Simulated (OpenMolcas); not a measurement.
**Sc²⁺ among point charges: CASSCF and CASPT2 levels and susceptibility**

How does a field of 6 point charges split the states of Sc²⁺, and what χT follows?

The numbers are computed with OpenMolcas 26.06 (state-averaged CASSCF and CASPT2, spin-orbit coupling by RASSI with atomic mean-field integrals), except any that are marked as measured or tabulated.

## (1) What is computed

* Species: Sc²⁺ (scandium, Z = 21, 19 electrons)
* Basis: ANO-RCC-VDZP [5s4p2d1f], 34 functions
* Scalar Hamiltonian: DKH2, point nucleus
* Inactive shells: 1s 2s 2p 3s 3p
* Active space: 1 electron in 5 orbitals (3d)
* Some configurations of this space: 3d
* Orbitals: optimised for each spin and parity, averaged over all roots

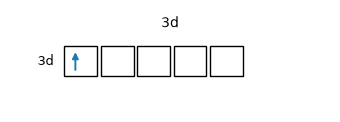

Occupation of the outer shells (arrows by Hund's rule).

The ion sits among 6 point charges of -2 e arranged as an octahedron (Oh), 1.96 Å from the ion.

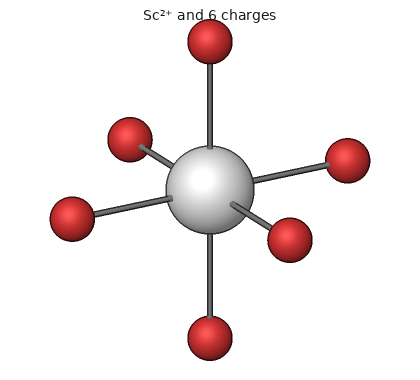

The ion and the point charges (red).

Each step is its own input file, run in one work folder so that later steps find the files of earlier ones. Labels, J, g values, rates, χT and fits are worked out afterwards by a script from the matrices that RASSI stores. The input lists half of the charges; inversion (Group=XYZ) makes the rest.

## (2) GATEWAY and SEWARD: basis and integrals

Contents of a.inp:

```
&GATEWAY
Coord
1

Sc 0.0 0.0 0.0
Basis=ANO-RCC-VDZP
Group=XYZ
NoMove
AngMom=0.0 0.0 0.0
AMFI
XField
3 Angstrom 0
1.960000 0.000000 0.000000 -2.000000
0.000000 1.960000 0.000000 -2.000000
0.000000 0.000000 1.960000 -2.000000
&SEWARD
```

Log:

```text
Basis set label: SC.ANO-RCC...5S4P2D1F.

      Electronic valence basis set:
      ------------------
      Associated Effective Charge  21.000000 au
      Associated Actual Charge     21.000000 au
      Nuclear Model: Point charge

      Shell  nPrim  nBasis  Cartesian Spherical Contaminant
         s      21       5        X
         p      15       4        X
         d      10       2                 X
         f       6       1                 X
                  Relativistic Douglas-Kroll-Hess integrals:
                    - DKH order of Hamiltonian: 2
                    - DKH order of Properties : 0
                  Atomic mean-field integrals
```

## (3) CASSCF: doublets of even parity, 5 roots

Contents of a.inp:

```
&RASSCF
FileOrb=start.orb
Symmetry=1
Spin=2
nActEl=1 0 0
Inactive=3 6
Ras2=5 0
CIRoot=5 5 1
SDav=5
CIMx=300
Iter=120 100
PrWF=0.3
OrbListing=Nothing
MaxOrb=0
>>> COPY $Project.JobIph JOB001
```

start.orb holds the contracted functions of the basis, ordered by shell, or the orbitals of the step before.

Log (excerpt; [...] marks lines left out):

```text
[...]
      Number of active orbitals                  5
[...]
      Spin quantum number                      0.5
[...]
      Active orbitals                            5   0
[...]
      Number of CSFs                             5
      Number of root(s) required                 5
[...]
      Convergence after 13 iterations
[...]
      Natural orbitals and occupation numbers for root  1
      sym 1:   1.000000  -0.000000   0.000000   0.000000   0.000000
      Natural orbitals and occupation numbers for root  2
      sym 1:  -0.000000   0.000000   0.000000   1.000000   0.000000
      Natural orbitals and occupation numbers for root  3
      sym 1:   0.000000   1.000000   0.000000  -0.000000   0.000000
::    RASSCF root number  1 Total energy:   -769.19262072
::    RASSCF root number  2 Total energy:   -769.19262072
::    RASSCF root number  3 Total energy:   -769.19262072
::    RASSCF root number  4 Total energy:   -769.07409647
::    RASSCF root number  5 Total energy:   -769.07409647
```

## (4) State interaction with spin-orbit coupling

Contents of a.inp:

```
&RASSI
NrOfJobIphs=1 5
1 2 3 4 5
IphNames
JOB001
EJob
SpinOrbit
DIPRint=1.0
SOCoupling=1000.0
Subsets=2
Property=9
'ANGMOM' 1 'ANGMOM' 2 'ANGMOM' 3 'MLTPL  1' 1 'MLTPL  1' 2 'MLTPL  1' 3
'AMFI' 1 'AMFI' 2 'AMFI' 3
SOProperty=3
'ANGMOM' 1 'ANGMOM' 2 'ANGMOM' 3
```

Log (excerpt; [...] marks lines left out):

```text
SPIN-FREE ENERGIES:
  (Shifted by EMIN (a.u.) =       -769.1926207201)
 SF State       Relative EMIN(au)   Rel lowest level(eV)    D:o, cm**(-1)      L_eff
     1             0.0000000000        0.0000000000              0.0000         1.9
     2             0.0000000000        0.0000000000              0.0000         1.9
     3             0.0000000000        0.0000000000              0.0000         1.9
     4             0.1185242482        3.2252090968          26013.0657         1.9
     5             0.1185242482        3.2252090968          26013.0657         1.9
     Dipole printing threshold changed to   1.00000000E+00
Eigenvalues of complex Hamiltonian:
   -----------------------------------
  (Shifted by EMIN (a.u.) =       -769.1926207201)
 SO State       Relative EMIN(au)   Rel lowest level(eV)    D:o, cm**(-1)     J-value
     1            -0.0001120832        0.0000000000              0.0000         1.7
     2            -0.0001120832        0.0000000000              0.0000         1.7
     3            -0.0001120832        0.0000000000              0.0000         1.3
     4            -0.0001120832        0.0000000000              0.0000         1.3
     5             0.0002221236        0.0090942298             73.3499         1.9
     6             0.0002221236        0.0090942298             73.3499         1.9
     7             0.1185252696        3.2282868296          26037.8893         2.0
     8             0.1185252696        3.2282868296          26037.8893         2.0
     9             0.1185252696        3.2282868296          26037.8893         1.1
    10             0.1185252696        3.2282868296          26037.8893         1.1
Weights of the five most important spin-orbit-free states for each spin-orbit state.
[...]
```

Time for these steps: 1.7 s (1 thread, shared host).

Spin-free states, with their symmetry labels:

```csv
state,degeneracy,E (cm-1),free-ion L (%)
2T2,3,0,D (100)
2E,2,26013,D (100)
```

With spin-orbit coupling:

| E (cm-1) | Degeneracy | Label | 2S+1 | g |
| --- | --- | --- | --- | --- |
| 0.0 | 4 | Γ8 | 2 |  |
| 73.3 | 2 | Γ7 | 2 | 2.00 2.00 2.00 |
| 26038 | 4 | Γ8 | 2 |  |

Principal g values are given for doublets only; a zero marks a field direction without first-order Zeeman splitting.

Powder χT (cm³ K/mol): 0.01 at 2 K, 0.04 at 5 K, 0.07 at 10 K, 0.14 at 20 K, 0.32 at 50 K, 0.45 at 100 K, 0.51 at 150 K, 0.54 at 200 K, 0.56 at 250 K, 0.57 at 300 K.

A ligand-field fit to the states below 45000 cm-1 gives 10Dq = 26013 cm-1, the gap between the two states.

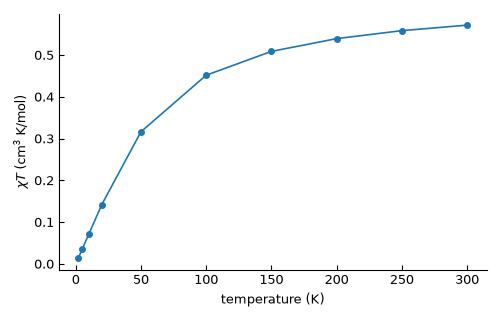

χT against temperature.

Orbitals of the lowest block (energies include the constant potential of the surroundings):

```csv
shell,space,energy (hartree),mean occupation,⟨r²⟩ (bohr²)
1s,inactive,-164.2174,2.000,0.00713
2s,inactive,-16.6588,2.000,0.137
2p,inactive,-13.0850,6.000,0.115
3s,inactive,0.0365,2.000,1.32
3p,inactive,1.0517,6.000,1.58
3d,RAS2,,1.000,5.03
```

## (5) CASPT2: IPEA 0.25, imaginary shift 0.1 (closed shells correlated: 3s 3p)

Contents of a.inp:

```
>>> COPY JOB001 $Project.JobIph
&CASPT2
Multistate=5 1 2 3 4 5
NoMult
Frozen=2 3
IPEA=0.25
Imaginary=0.1
MaxIter=60
WThr=0.0 0.3 0.05
PrWF=0.5
NoMix
```

Log:

```text
Orbital specifications:
      -----------------------

      Symmetry species                           1   2
                                                ag  au
      Frozen orbitals                            2   3
      Inactive orbitals                          1   3
      Active orbitals                            5   0
      Secondary orbitals                         7  13
      Deleted orbitals                           0   0
      Number of basis functions                 15  19
Type of calculation                        SS-CASPT2
      Fock operator                              state-specific
      IPEA shift                                 0.25
      Real shift                                 0.00
      Imaginary shift                            0.10
      The input orbitals will be transformed to quasi-canonical
Reference energy:        -769.1926207201
      E2 (Non-variational):      -0.2163650178
      Shift correction:          -0.0001140502
      E2 (Variational):          -0.2164790680
      Total energy:            -769.4090997881
      Residual norm:              0.0000005948
      Reference weight:           0.95483
      Contributions to the CASPT2 correlation energy
      Active & Virtual Only:          0.0000000080
      One Inactive Excited:          -0.0338980723
      Two Inactive Excited:          -0.1824669535
Reference energy:        -769.1926207201
      E2 (Non-variational):      -0.2163580660
      Shift correction:          -0.0001140243
      E2 (Variational):          -0.2164720902
      Total energy:            -769.4090928103
      Residual norm:              0.0000005838
      Reference weight:           0.95483
      Contributions to the CASPT2 correlation energy
      Active & Virtual Only:          0.0000000080
      One Inactive Excited:          -0.0338914157
      Two Inactive Excited:          -0.1824666582
::    CASPT2 Root  1     Total energy:   -769.40909979
::    CASPT2 Root  2     Total energy:   -769.40909281
::    CASPT2 Root  3     Total energy:   -769.40909281
::    CASPT2 Root  4     Total energy:   -769.29142368
::    CASPT2 Root  5     Total energy:   -769.29148024
```

Time for this run: 0.47 s (1 thread, shared host).

SS-CASPT2: lowest energy less the reference's lowest, -0.2165 hartree; reference weights 0.955.

Spin-free states, with their symmetry labels:

```csv
state,degeneracy,E (cm-1),free-ion L (%)
2T2,3,0,D (100)
2E,2,25820,D (100)
```

With spin-orbit coupling:

```csv
E (cm-1),Degeneracy,Label,2S+1,g
0,4,Γ8,2,
73,2,Γ7,2,2.00 2.00 2.00
25840,4,Γ8,2,
```

Powder χT (cm³ K/mol): 0.01 at 2 K, 0.04 at 5 K, 0.07 at 10 K, 0.14 at 20 K, 0.32 at 50 K, 0.45 at 100 K, 0.51 at 150 K, 0.54 at 200 K, 0.56 at 250 K, 0.57 at 300 K.

A ligand-field fit to the states below 45000 cm-1 gives 10Dq = 25820 cm-1, the gap between the two states.

## (6) The methods side by side

A. CASSCF
B. SS-CASPT2, IPEA 0.25, imaginary shift 0.1 (closed shells correlated: 3s 3p)

| method | ground state | first state of that spin (cm-1) | first gap with spin-orbit (cm-1) | χT at 300 K |
| --- | --- | --- | --- | --- |
| A | 2T2 | 2E 26010 | 73.3 | 0.57 |
| B | 2T2 | 2E 25820 | 73.4 | 0.57 |

## (7) Outcome

| quantity | value |
| --- | --- |
| method | SS-CASPT2, IPEA 0.25, imaginary shift 0.1 (closed shells correlated: 3s 3p) |
| spin-free ground state | 2T2, 3-fold in its orbital part |
| first state of the same spin within the active space | 2E at 25800 cm⁻¹ |
| lowest level | 4-fold Γ8 |
| next level | 73.4 cm⁻¹ |
| χT at 300 K | 0.57 cm³ K/mol |
| effective moment at 300 K | 2.14 μB |

Cost by method:

| method | time of its own steps | time with the reference |
| --- | --- | --- |
| A. CASSCF | 1.7 s | 1.7 s |
| B. SS-CASPT2, IPEA 0.25, imaginary shift 0.1, +3s 3p | 0.47 s | 2.2 s |

Times are of one thread on a shared host.

In words: The spin-free ground state (2T2) comes to 100 % from free-ion D terms and keeps the highest spin of the shell. χT at 300 K is 0.57, against 0.38 cm³ K/mol for the spin alone, so orbital moment adds to it. A ligand-field fit to the states below 45000 cm-1 gives 10Dq = 25820 cm-1, the gap between the two states. CASPT2 does not keep the components of a term degenerate, and the means are used. The field of point charges can differ much from that of real complexes. This is an electrostatic model: the charges have no orbitals.

Run times: of two timed runs behind this, the shorter needed 0.47 s of wall time and the longer 1.7 s, on one thread (processor not recorded).
